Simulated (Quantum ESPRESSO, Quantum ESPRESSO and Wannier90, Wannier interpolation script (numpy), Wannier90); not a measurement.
## AlFe: cost and accuracy of the Hall conductivities

Cheaper and tighter settings are run for AlFe. Which results move, and what do they cost?

Calculated with Quantum ESPRESSO and Wannier90; PBE, plane waves, spinors with spin–orbit coupling; Wannier interpolation.

## 1. The starting structure

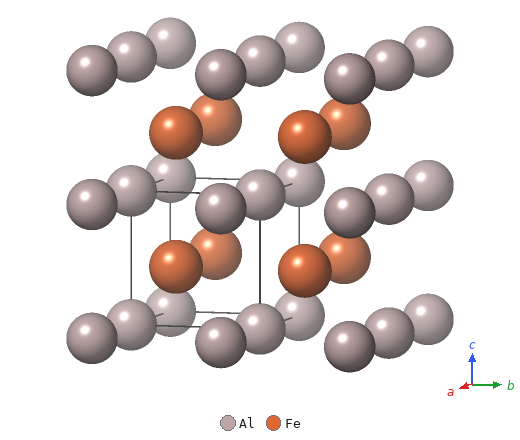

Start, viewed slightly off an axis; aluminium light grey, iron orange. 2×2×2 cells are drawn. Some periodic images of atoms are drawn too.

The cell is taken from the Crystallography Open Database. 

## 2. Self-consistent run, Quantum ESPRESSO

Anomalous and spin Hall currents need spin–orbit coupling here, so the states are spinors from the start. The run fixes the density and the energy scale for the windows of the Wannier step. With the coupling on, the direction of the moments lowers the symmetry and decides which components may be finite.

Starting order: parallel moments, majority spin along (0.00, 0.00, 1.00).

scf.in reads:

```
&control
  calculation = 'scf', prefix = 'w', outdir = './tmp', pseudo_dir = './pseudo'
/
&system
  ibrav = 0, nat = 2, ntyp = 2
  ecutwfc = 68
  occupations = 'smearing', smearing = 'fd', degauss = 0.003675
  nbnd = 37
  noncolin = .true., lspinorb = .true.
  starting_magnetization(2) = 0.262, angle1(2) = 0.0000, angle2(2) = 0.0000
/
&electrons
  conv_thr = 1e-09, mixing_beta = 0.4, mixing_mode = 'plain', electron_maxstep = 100
/
CELL_PARAMETERS angstrom
 2.91000000 0.00000000 0.00000000
 0.00000000 2.91000000 0.00000000
 0.00000000 0.00000000 2.91000000
ATOMIC_SPECIES
 Al 1.0 Al.upf
 Fe 1.0 Fe.upf
ATOMIC_POSITIONS crystal
 Al 0.00000000 0.00000000 0.00000000
 Fe 0.50000000 0.50000000 0.50000000
K_POINTS automatic
 6 6 6 0 0 0
```

Command:

```sh
> OMP_NUM_THREADS=1 mpirun -n 4 pw.x -nk 4 -in scf.in > scf.out
```

What it wrote:

```text
[excerpt: banner, timings and solver notes left out]
Program PWSCF v.7.5 starts
     bravais-lattice index     =            0
     lattice parameter (alat)  =       5.4991  a.u.
     unit-cell volume          =     166.2936 (a.u.)^3
     number of atoms/cell      =            2
     number of atomic types    =            2
     number of electrons       =        19.00
     number of Kohn-Sham states=           37
[...]
Called by *egterg:
     Called by h_psi:
                                        0.00s GPU  (     600 calls)
     General routines
     Parallel routines
=------------------------------------------------------------------------------=
   JOB DONE.
=------------------------------------------------------------------------------=
=------------------------------------------------------------------------------=
   JOB DONE.
=------------------------------------------------------------------------------=
[key lines of the parts left out:]
total magnetization       =     0.00    -0.00     0.75 Bohr mag/cell
!    total energy              =    -255.28875310 Ry
the Fermi energy is    13.4928 ev
convergence has been achieved in  17 iterations
```

Wall time 26 s (4 MPI ranks of Arm Neoverse V2, shared host).

Numbers from this step:

- Fermi energy: 13.49 eV
- magnetization: 0, 0, 0.75 μB
- absolute magnetization: 0.87 μB

The largest moment ends at 0.79 μB, far under the largest typed one.

## 3. States on the Wannier mesh

This interface needs every point of a uniform mesh, without symmetry, and many empty states for the outer window.

nscf.in reads:

```
&control
  calculation = 'nscf', prefix = 'w', outdir = './tmp', pseudo_dir = './pseudo', verbosity = 'low'
/
&system
  ibrav = 0, nat = 2, ntyp = 2
  ecutwfc = 68
  occupations = 'smearing', smearing = 'fd', degauss = 0.003675
  nbnd = 62
  noncolin = .true., lspinorb = .true.
  starting_magnetization(2) = 0.262, angle1(2) = 0.0000, angle2(2) = 0.0000
  nosym = .true., noinv = .true.
/
&electrons
  conv_thr = 1e-09, mixing_beta = 0.4, mixing_mode = 'plain', electron_maxstep = 100, diago_full_acc = .true.
/
CELL_PARAMETERS angstrom
 2.91000000 0.00000000 0.00000000
 0.00000000 2.91000000 0.00000000
 0.00000000 0.00000000 2.91000000
ATOMIC_SPECIES
 Al 1.0 Al.upf
 Fe 1.0 Fe.upf
ATOMIC_POSITIONS crystal
 Al 0.00000000 0.00000000 0.00000000
 Fe 0.50000000 0.50000000 0.50000000
K_POINTS crystal
64
 0.0000000000 0.0000000000 0.0000000000 0.01562500
 0.0000000000 0.0000000000 0.2500000000 0.01562500
 0.0000000000 0.0000000000 0.5000000000 0.01562500
 ... (the rest of the uniform mesh)
```

Command:

```sh
> OMP_NUM_THREADS=1 mpirun -n 4 pw.x -nk 4 -in nscf.in > nscf.out
```

What it wrote:

```text
[excerpt: banner, timings and solver notes left out]
[banner, memory and clock lines left out]
     bravais-lattice index     =            0
     lattice parameter (alat)  =       5.4991  a.u.
     unit-cell volume          =     166.2936 (a.u.)^3
     number of atoms/cell      =            2
     number of atomic types    =            2
     number of electrons       =        19.00
     number of Kohn-Sham states=           62
     kinetic-energy cutoff     =      68.0000  Ry
     charge density cutoff     =     272.0000  Ry
[...]
18.6090  18.8975  24.4527  24.4774  24.5860  24.6103  25.5327  25.5490
    31.0065  31.0166  31.0540  31.0639  33.6289  33.7945  36.8786  36.9722
    38.7209  38.7243  38.7350  38.7384  39.7929  39.8113  42.2855  42.3282
    42.4191  42.4607  45.4181  45.4560  50.7010  50.7252  50.8822  50.9073
    51.6129  51.7794  53.1126  53.1129  53.1199  53.1201
     the Fermi energy is    13.6514 ev
     (compare with:    13.4928 eV, computed in scf)
     XML data file, pseudopotentials, collected wavefunctions
                                        0.00s GPU  (     563 calls)
                                        0.00s GPU  (     563 calls)
```

Wall time 32 s (4 MPI ranks); 2.1 min of CPU time.

## 4. The interface to Wannier90

Overlaps between neighbouring points give spreads and the position operator; the spin matrices serve the spin current.

pw2wan.in reads:

```
&inputpp
  outdir = './tmp', prefix = 'w', seedname = 'w'
  write_mmn = .true., write_amn = .true., write_spn = .true., spn_formatted = .true.
/
```

Command:

```sh
> OMP_NUM_THREADS=1 mpirun -n 4 pw2wannier90.x -in pw2wan.in > pw2wannier90.out
```

What it wrote:

```text
[excerpt: banner, timings and solver notes left out]
[banner, memory and clock lines left out]
     Reading nscf_save data
     ./tmp/w.save/
     IMPORTANT: XC functional enforced from input :
     Exchange-correlation= PBE
                           (   1   4   3   4   0   0   0)
     Any further DFT definition will be discarded
     Please, verify this is what you really want
     Reading collected, re-writing distributed wavefunctions
      Spin CASE ( non-collinear )
  Wannier mode is: standalone
  -----------------
  *** Reading nnkp
  -----------------
[...]
0.000000    0.000000    0.000000  1  1  1    1.000000
[... cut ...]
  *** Compute  A projections
  Number of local k points =       64
  AMN calculated
  ---------------
  *** Compute  M
  ---------------
  Number of local k points =       64
  MMN calculated
  ------------------
  *** Compute  Spin
  ------------------
  Number of local k points =       64
  SPIN calculated
  *** Orbital terms are not computed
  *** SHC terms are not computed
  ----------------
  *** Write bands
  ----------------
  *** Plot info is not printed
  *** Parity info is not printed
  ------------
  *** Stop pp
  ------------
     Internal routines:
     Internal routines:
```

It took 9.6 s on 4 MPI ranks.

## 5. Wannier90

The subspace is chosen for smoothness across the zone with the frozen states kept; with no localisation steps the functions are the projections of the trial orbitals on that subspace.

w.win reads:

```
num_wann = 26
num_bands = 54
exclude_bands = 1-8
dis_win_max = 49.94
dis_froz_max = 15.49
dis_num_iter = 40
dis_conv_tol = 1e-7
dis_mix_ratio = 0.8
num_iter = 0
conv_tol = 1e-6
conv_window = 4
num_print_cycles = 50
guiding_centres = true
spinors = true
spn_formatted = true
write_u_matrices = true
begin projections
f=0.000000,0.000000,0.000000:s;p
f=0.500000,0.500000,0.500000:s;p;d
end projections
begin unit_cell_cart
ang
 2.91000000 0.00000000 0.00000000
 0.00000000 2.91000000 0.00000000
 0.00000000 0.00000000 2.91000000
end unit_cell_cart
begin atoms_frac
Al 0.00000000 0.00000000 0.00000000
Fe 0.50000000 0.50000000 0.50000000
end atoms_frac
mp_grid = 4 4 4
begin kpoints
 0.0000000000 0.0000000000 0.0000000000
 0.0000000000 0.0000000000 0.2500000000
 0.0000000000 0.0000000000 0.5000000000
 ... (the rest of the uniform mesh)
end kpoints
```

Command:

```sh
> OMP_NUM_THREADS=1 mpirun -n 4 wannier90.x w > wannier90.out
```

What it wrote:

```text
[excerpt: banners, tables of k-points and intermediate centres left out]
                                    SYSTEM
                                    ------
                              Lattice Vectors (Ang)
                    a_1     2.910000   0.000000   0.000000
                    a_2     0.000000   2.910000   0.000000
                    a_3     0.000000   0.000000   2.910000
                   Unit Cell Volume:      24.64217  (Ang^3)
                        Reciprocal-Space Vectors (Ang^-1)
                    b_1     2.159170   0.000000   0.000000
[...]
 All done: wannier90 exiting
```

Wannier90's subspace iteration was stopped at its cap, which is common practice; the check of the interpolation is the first test of the model.

Numbers from this step:

```
gauge-invariant spread : 18.06 Å²
diagonal spread        : 4.51e-6 Å²
off-diagonal spread    : 13.20 Å²
total spread           : 31.25 Å²
```

## 6. Sums over the zone

The Berry curvature peaks sharply where spin–orbit coupling splits states near the Fermi energy, so the sum is repeated on finer meshes, and a temperature smooths the occupation step.

A script takes Wannier90's subspace and gauge as they are, with no iterations of its own, and reads the exact spin matrices. Pairs of states closer than 0.02 eV are damped in the spin and orbital sums (the key broadening serves the optics alone). Meshes are rounded to multiples of the Wannier mesh, and the results are averaged over the point group, which imposes its zeros and equalities. The key l_leaves_out drops the listed p shells from the orbital operator. Vectors are given as (σ_yz, σ_zx, σ_xy). The axis is that of the majority spin, which the programs print as a positive magnetization (up less down electrons); the magnetic moment of electrons points against their spin, so papers that count along it give the other sign.

berry.in reads:

```
seed = w
model = wannier90
reduce_mesh = true
fermi_energy = 13.49277
temperature = 200
threads = 4
electrons = 11
moments = 0.000 -0.000 -0.031  0.000 0.000 0.788
meshes = 32 32 32  72 72 72  108 108 108
outer_window = 3.04 49.94
frozen_window = 3.04 15.49
l_leaves_out = 4  # p shells of the metals
broadening = 0.1
plane = -0.5 -0.0 -0.5  1 0 0  0 0 1
plane_points = 61
node_window = 0.2
node_mesh = 14
```

Command:

```sh
> python berry.py berry.in
```

What it wrote:

```text
Wannier interpolation of Berry-phase quantities

 bands 54, functions 26, k-points 64 (4 4 4), neighbours 6
 states in the outer window: 44 to 52; frozen: 10 to 14
 subspace: Omega_I = 18.0555 A^2 [...]; least singular value of the projections 3.32e-01; [...]; share on the trial orbitals 0.9790
 total spread 31.2545 A^2
   n      centre (A)                     spread (A^2)
   1    0.0000    0.0000    0.0000     1.4585
   2    0.0000    0.0000    0.0000     1.4525
   3    0.0000    0.0000    0.0000     1.4325
   4    0.0000    0.0000    0.0000     1.4249
   5    0.0000    0.0000    0.0000     1.4325
   6    0.0000    0.0000    0.0000     1.4249
[...]
sums are averaged over 16 operations of the point group (8 with time reversal)
 Fermi level of the model for 11 electrons at 200 K: 13.5251 eV (+32 meV from the typed one)
 model ready after 6 s

 anomalous Hall conductivity at the Fermi level (S/cm)
   mesh            T = 0: yz          zx          xy    |  T: yz          zx          xy       seconds   points summed
   32   32   32          0.0         0.0       191.0  |         0.0         0.0       186.3       9.0     32768
   72   72   72          0.0         0.0       207.4  |         0.0         0.0       286.3       9.6     35200
  108  108  108          0.0         0.0       282.8  |         0.0         0.0       257.8      25.4     94080
 mesh 32 32 32: spin Hall z:xy x:yz y:zx      84.2     226.4     208.2; orbital    1251.0    1154.8    1135.1; Nernst   0.000   0.000  -0.871
 mesh 72 72 72: spin Hall z:xy x:yz y:zx     115.2     219.6     181.0; orbital    1222.6    1183.9    1169.0; Nernst   0.000   0.000  -0.263
 mesh 108 108 108: spin Hall z:xy x:yz y:zx     119.9     204.3     174.3; orbital    1217.2    1186.3    1174.8; Nernst   0.000   0.000  -0.338
 largest part removed by the averaging on the shifted mesh 32 32 32 (noise of model and mesh): ahc 19, shc 81, ohc 147

 at the Fermi level, T = 200 K: states below 11.000, density of states 2.275 /eV a cell
 anomalous Nernst conductivity yz zx xy (A/(m K)):     0.000     0.000    -0.338
 plasma energies xx yy zz (eV):    5.389    5.389    5.378
 spin moment of the model (muB):    0.000    0.000    0.767
 orbital moment about the atoms (muB):   0.0000   0.0000   0.0588
 spin Hall conductivity ((hbar/e) S/cm); rows current, columns field
   x         0.0        0.0        0.0
             0.0        0.0      204.3
             0.0     -174.3        0.0
   y         0.0        0.0     -204.3
             0.0        0.0        0.0
           174.3        0.0        0.0
   z         0.0      119.9        0.0
          -119.9        0.0        0.0
             0.0        0.0        0.0
 orbital (atom-centred) Hall conductivity ((hbar/e) S/cm); rows current, columns field
   x         0.0        0.0        0.0
             0.0        0.0     1186.3
             0.0    -1174.8        0.0
   y         0.0        0.0    -1186.3
             0.0        0.0        0.0
          1174.8        0.0        0.0
   z         0.0     1217.2        0.0
         -1217.2        0.0        0.0
             0.0        0.0        0.0
[...]
curvature map on 61 x 61 points: largest |Omega| x y z (A^2)       10.1        0.0        8.6

 touching points of neighbouring bands within 0.2 eV: 40 found (3 s; the search isn't exhaustive)
    k (fractional)              lower band  E-EF (eV)  Chern number
  -0.1905   0.0112   0.0000       10       0.082 line or unresolved
   0.0112  -0.1905   0.0000       10       0.082 line or unresolved
   0.0112   0.2382   0.0000       10      -0.070 line or unresolved
   0.2382   0.0112   0.0000       10      -0.070 line or unresolved
   0.1695   0.1695   0.1710       11      -0.128 line or unresolved
   0.3862   0.0791  -0.5000       11      -0.133 line or unresolved
   0.0791   0.3862  -0.5000       11      -0.133 line or unresolved
   0.3579   0.3579   0.3616       11      -0.121       -1
  -0.0885   0.4875  -0.5000       11      -0.033 line or unresolved
   0.4875  -0.0885  -0.5000       11      -0.033 line or unresolved
  -0.1695  -0.1695  -0.1710       11      -0.128 line or unresolved
  -0.4273   0.3759  -0.5000        8       0.082 line or unresolved
   0.3759  -0.4273  -0.5000        8       0.082 line or unresolved
   0.3579  -0.3579   0.3616       11      -0.121       -1
  -0.3579   0.3579   0.3616       11      -0.121       -1
   0.2243  -0.0110   0.0000       10      -0.026 line or unresolved
  -0.0110   0.2243   0.0000       10      -0.026 line or unresolved
   0.3655   0.3655   0.3615       10      -0.114       +1
   0.2110   0.1550   0.5000       11      -0.038 line or unresolved
   0.1550   0.2110  -0.5000       11      -0.038 line or unresolved
   0.0129   0.2724   0.0000       10      -0.175 line or unresolved
   0.2724   0.0129   0.0000       10      -0.175 line or unresolved
  -0.2687  -0.0126   0.0000       10      -0.163 line or unresolved
  -0.0126  -0.2687   0.0000       10      -0.163 line or unresolved
  -0.1500  -0.2176  -0.5000       11      -0.042 line or unresolved
  -0.2176  -0.1500  -0.5000       11      -0.042 line or unresolved
   0.3496   0.5000   0.3496        9      -0.185 line or unresolved
   0.5000   0.3496   0.3496        9      -0.185 line or unresolved
   0.1562  -0.2093  -0.5000       11      -0.037 line or unresolved
  -0.2093   0.1562  -0.5000       11      -0.037 line or unresolved
  -0.1695   0.1695   0.1710       11      -0.128 line or unresolved
   0.1695  -0.1695   0.1710       11      -0.128 line or unresolved
   0.3825   0.4370  -0.5000        8       0.150 line or unresolved
   0.4370   0.3825  -0.5000        8       0.150 line or unresolved
   0.2517   0.0117   0.0000       10      -0.112 line or unresolved
   0.0117   0.2517   0.0000       10      -0.112 line or unresolved
  -0.2764  -0.1155   0.5000       11      -0.088 line or unresolved
  -0.1155  -0.2764   0.5000       11      -0.088 line or unresolved
  -0.1695  -0.1695   0.1710       11      -0.128 line or unresolved
   0.1695   0.1695  -0.1710       11      -0.128 line or unresolved

 done after 55 s
```

Wall time 56 s (4 threads); peak memory 0.21 GiB; 3.4 min of CPU time.

The model could not be held against a path, so its sums are not taken as properties.

Read from the output:

| Item | Value |
| --- | --- |
| least singular value of the projections | 0.3323 |

## 7. The state with spin–orbit coupling, Quantum ESPRESSO

The chain is run anew with the cutoff, the self-consistent mesh, the Wannier mesh and the top of the frozen window raised together, so their effects aren't told apart.

Starting order: parallel moments, majority spin along (0.00, 0.00, 1.00).

Changes to scf.in since step 2:

```diff
@@ -5,3 +5,3 @@
   ibrav = 0, nat = 2, ntyp = 2
-  ecutwfc = 68
+  ecutwfc = 77
   occupations = 'smearing', smearing = 'fd', degauss = 0.003675
@@ -25,2 +25,2 @@
 K_POINTS automatic
- 6 6 6 0 0 0
+ 7 7 7 0 0 0
```

Command:

```sh
> OMP_NUM_THREADS=1 mpirun -n 4 pw.x -nk 4 -in scf.in > scf.out
```

What it wrote:

```text
[excerpt: banner, timings and solver notes left out]
[banner, memory and clock lines left out]
     bravais-lattice index     =            0
     lattice parameter (alat)  =       5.4991  a.u.
     unit-cell volume          =     166.2936 (a.u.)^3
     number of atoms/cell      =            2
     number of atomic types    =            2
     number of electrons       =        19.00
[...]
xc contribution           =     -37.78495274 Ry
     ewald contribution        =    -150.72816090 Ry
     total magnetization       =     0.00    -0.00     0.82 Bohr mag/cell
     absolute magnetization    =     0.99 Bohr mag/cell
     convergence has been achieved in  31 iterations
     XML data file, charge density, pseudopotentials, collected wavefunctions
                                        0.00s GPU  (    1004 calls)
                                        0.00s GPU  (    1004 calls)
[key lines of the parts left out:]
!    total energy              =    -255.31665342 Ry
the Fermi energy is    13.5958 ev
```

Elapsed: 42 s, on 4 MPI ranks.

Read from the output:

```yaml
fermi_energy: 13.60 eV
magnetization: 0, 0, 0.82 μB
absolute_magnetization: 0.99 μB
```

The largest moment ends at 0.89 μB, far under the largest typed one.

Against the run before, the free energy moves by -190 meV an atom.

## 8. Wannier90

Wannier90 is run for this member, with no localisation steps.

Changes to w.win since step 5:

```diff
@@ -3,4 +3,4 @@
 exclude_bands = 1-8
-dis_win_max = 49.94
-dis_froz_max = 15.49
+dis_win_max = 52.07
+dis_froz_max = 16.6
 dis_num_iter = 40
@@ -30,7 +30,7 @@
 end atoms_frac
-mp_grid = 4 4 4
+mp_grid = 5 5 5
 begin kpoints
  0.0000000000 0.0000000000 0.0000000000
- 0.0000000000 0.0000000000 0.2500000000
- 0.0000000000 0.0000000000 0.5000000000
+ 0.0000000000 0.0000000000 0.2000000000
+ 0.0000000000 0.0000000000 0.4000000000
  ... (the rest of the uniform mesh)
```

Command:

```sh
> OMP_NUM_THREADS=1 mpirun -n 4 wannier90.x w > wannier90.out
```

What it wrote:

```text
[excerpt: banners, tables of k-points and intermediate centres left out]
                                    SYSTEM
                                    ------
                              Lattice Vectors (Ang)
                    a_1     2.910000   0.000000   0.000000
                    a_2     0.000000   2.910000   0.000000
                    a_3     0.000000   0.000000   2.910000
                   Unit Cell Volume:      24.64217  (Ang^3)
                        Reciprocal-Space Vectors (Ang^-1)
                    b_1     2.159170   0.000000   0.000000
[...]
 All done: wannier90 exiting
```

Wannier90's subspace iteration was stopped at its cap, which is common practice; the check of the interpolation is the first test of the model.

This step gave:

```
gauge-invariant spread : 18.46 Å²
diagonal spread        : 3.72e-6 Å²
off-diagonal spread    : 13.63 Å²
total spread           : 32.09 Å²
```

(Continued in part 2 of 2.)

[Logs and program files are shortened in this print: banners, set-up blocks, solver, clock and traceback lines can be left out without a mark of their own.]

[Logs are printed without paths, hosts, clocks, repeated set-up lines and the standing remarks that a program may print on its own settings, such as how far it seeks lower states.]

[Hosts, paths, dates, database ids (printed as entryN), source tags and the programs' standing remarks are cut or masked in the printed files.]

[Where a cell is said to come from a database of computed structures, the database is the Materials Project.]

[Lattice constants of own cells that a recipe calls measured were typed without a cited source.]
